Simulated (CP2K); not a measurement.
## Electronic structure of HfO2 in real space

The calculation's input:

```
&GLOBAL
  PROJECT hfo2_scf
  RUN_TYPE ENERGY_FORCE
  PRINT_LEVEL LOW
&END GLOBAL
&FORCE_EVAL
  METHOD QS
  STRESS_TENSOR ANALYTICAL
  &DFT
    BASIS_SET_FILE_NAME BASIS_MOLOPT_UZH
    POTENTIAL_FILE_NAME POTENTIAL_UZH
    &MGRID
      CUTOFF 600
      REL_CUTOFF 60
      NGRIDS 5
    &END MGRID
    &QS
      METHOD GPW
      EPS_DEFAULT 1.0E-10
    &END QS
    &KPOINTS
      SCHEME MONKHORST-PACK 9 10 9
      GAMMA_CENTERED T
      SYMMETRY T
      SYMMETRY_BACKEND SPGLIB
    &END KPOINTS
    &SCF
      SCF_GUESS ATOMIC
      EPS_SCF 1.0E-6
      MAX_SCF 100
      ADDED_MOS 15
      CHOLESKY OFF
      EPS_EIGVAL 1.0E-7
      &DIAGONALIZATION ON
        ALGORITHM STANDARD
      &END DIAGONALIZATION
      &MIXING ON
        METHOD BROYDEN_MIXING
        ALPHA 0.4
        BETA 1.5
        NBUFFER 8
      &END MIXING
      &SMEAR ON
        METHOD FERMI_DIRAC
        ELECTRONIC_TEMPERATURE 580.23
      &END SMEAR
    &END SCF
    &XC
      &XC_FUNCTIONAL
        &GGA_X_PBE
        &END GGA_X_PBE
        &GGA_C_PBE
        &END GGA_C_PBE
      &END XC_FUNCTIONAL
    &END XC
    &PRINT
      &KPOINTS ON
      &END KPOINTS
      &MULLIKEN ON
      &END MULLIKEN
      &MO ON
        ENERGIES T
        OCCUPATION_NUMBERS T
        &EACH
          QS_SCF 0
        &END EACH
        ADD_LAST NUMERIC
      &END MO
      &LOWDIN ON
      &END LOWDIN
      &HIRSHFELD ON
        SHAPE_FUNCTION DENSITY
      &END HIRSHFELD
      &E_DENSITY_CUBE ON
        STRIDE 2
      &END E_DENSITY_CUBE
      &V_HARTREE_CUBE ON
        STRIDE 2
      &END V_HARTREE_CUBE
      &ELF_CUBE ON
        STRIDE 2
      &END ELF_CUBE
    &END PRINT
  &END DFT
  &SUBSYS
    &CELL
      A 3.7156157636 0.0000000000 0.0000000000
      B 1.9827964599 2.8462055639 0.0000000000
      C 2.1334397205 1.0206312841 3.1361580555
      PERIODIC XYZ
    &END CELL
    &COORD
      Hf  5.8450669377 1.0264338391 3.1350446253
      O   1.9639878967 0.9639699081 0.8024725024
      O   5.8718525566 2.8970643849 2.3347989833
    &END COORD
    &KIND Hf
      BASIS_SET TZVP-MOLOPT-PBE-GTH-q12
      POTENTIAL GTH-PBE-q12
    &END KIND
    &KIND O
      BASIS_SET TZVP-MOLOPT-PBE-GTH-q6
      POTENTIAL GTH-PBE-q6
    &END KIND
    &PRINT
      &ATOMIC_COORDINATES ON
      &END ATOMIC_COORDINATES
      &CELL ON
      &END CELL
    &END PRINT
  &END SUBSYS
  &PRINT
    &FORCES ON
    &END FORCES
    &STRESS_TENSOR ON
    &END STRESS_TENSOR
  &END PRINT
&END FORCE_EVAL
```

Run with:

```sh
OMP_NUM_THREADS=1 cp2k.psmp -i hfo2_scf.inp -o hfo2_scf.out
```

Below, planes, directions and counts refer to the conventional cell (a = 3.33 Å, b = 3.47 Å, c = 3.63 Å, α = 67.12°, β = 63.20°, γ = 66.20°).

Space group P1; not relaxed (largest force 1.1 eV/Å).

Theory: Kohn-Sham DFT of a periodic cell, PBE, GTH-PBE with UZH-TZVP basis in CP2K 2026.2.

The density is the valence pseudo-density of a pseudopotential calculation; it isn't the true density close to the nuclei.

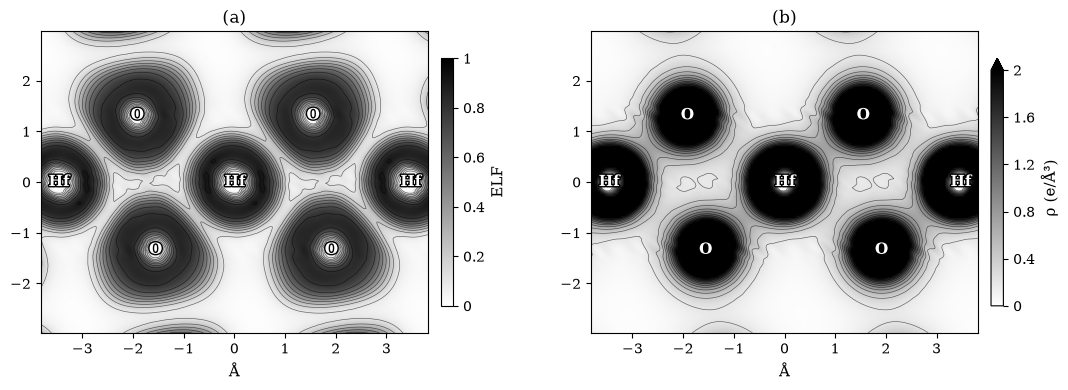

Figure 1. (a) ELF; (b) valence charge density (pseudo) on the (101̄) plane of the conventional cell.

Question: What do the fields say about this system?

Answer: The section cuts through Hf and O sites. Hf–O (2.03 Å): ρ at the midpoint is about 0.75 e/Å³; the ELF peaks at about 0.85 in the valence shell of O, 0.6 Å from its nucleus, and drops to about 0.20 between the two atoms (no shared electron pair shows on this line). Hf–O (2.33 Å): ρ is about 0.36 e/Å³ halfway; the ELF is about 0.15 at the midpoint (no shared electron pair shows on this line). Between the atoms the lowest density in this plane is 0.02 e/Å³. The features right at Hf lie inside the core regions, where the map follows smoothed inner orbitals and isn't to be read closely.

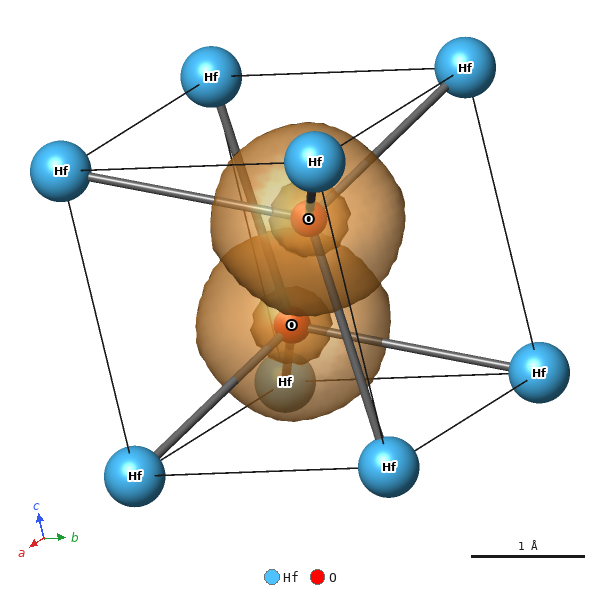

Figure 2. Isosurface of the ELF at 0.7 (orange), seen slightly off an axis. Only the valence region is drawn (cores and ρ < 0.01 e/Å³ removed). Sticks mark near contacts.

Question: Identify the bonds, lone pairs and shells in this picture.

Answer: At this value the surface marks out two regions wrapped around O (the valence shell of each), counted in one cell of 3 atoms. Any copies at cell faces, edges or corners count once.


 Hf–O (2.15 Å): the ELF peaks at about 0.85 in the valence shell of O, 0.6 Å from its nucleus, and drops to about 0.20 between the two atoms: no shared electron pair shows on this line.

Question: Does the calculation make it a metal, or give it a gap?

Answer: It is gapped, with a Kohn–Sham gap of 3.7 eV on the k-point mesh, an upper bound to the gap of this method.

Run time: the PBE single point behind this (3 atoms in its input) took 2 min on one thread of Arm Neoverse V2. The host was shared, so the time is rough.
